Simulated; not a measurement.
# Density of states of NbP

NbP in the tetragonal space group I4₁md, with a = 3.350 Å and c = 11.480 Å. Computed with PBE and spin–orbit coupling (a plane-wave cutoff of 420 eV and 10 × 10 × 10 k-points); the density of states was taken on 18 × 18 × 18 k-points. The curves are smoothed (Gaussian, σ = 0.14 eV). Zero is the Fermi level.

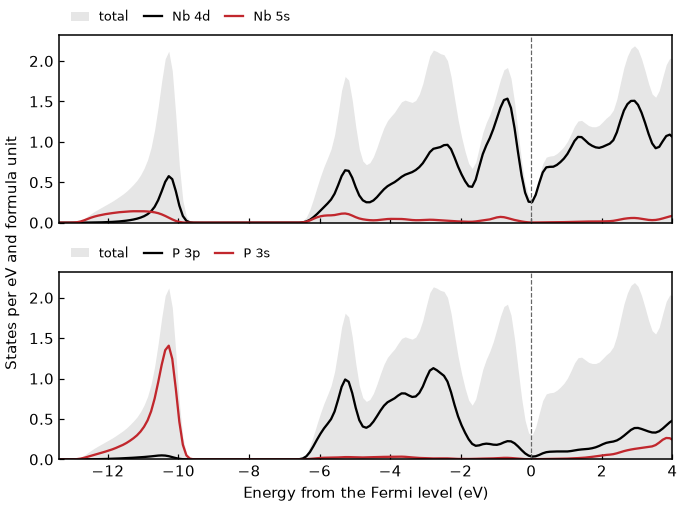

At the Fermi level the density of states is 0.31 states per eV and formula unit, mainly Nb 4d (84 %) with P 3p (11 %). That is read off the smoothed curve; the run's unsmoothed value, 0.19, hangs more on the mesh. The Fermi level lies at a dip of the curve, which within 1.5 eV rises to 1.9 below and 1.3 above. In the bands from −6.4 to −0.1 eV the Nb 4d states hold 4.0 electrons per atom, on average at −2.5 eV. From the Fermi level filled states run without a break down to −6.4 eV; the lowest 1 eV of this range is a mix of P 3p (55 %), Nb 4d (29 %) and Nb 5s (11 %). The highest peak of filled states in the plot, at about −2.8 eV, is a mix of P 3p (53 %) and Nb 4d (43 %).

The run (SCF, bands and DOS, PBE, spin-orbit, NbP, 4 atoms, k-mesh 10×10×10, cutoff 420 eV, dense mesh 18×18×18) took 3.1 min on 2 threads of Intel Xeon Platinum 8488C (Sapphire Rapids), shared host.
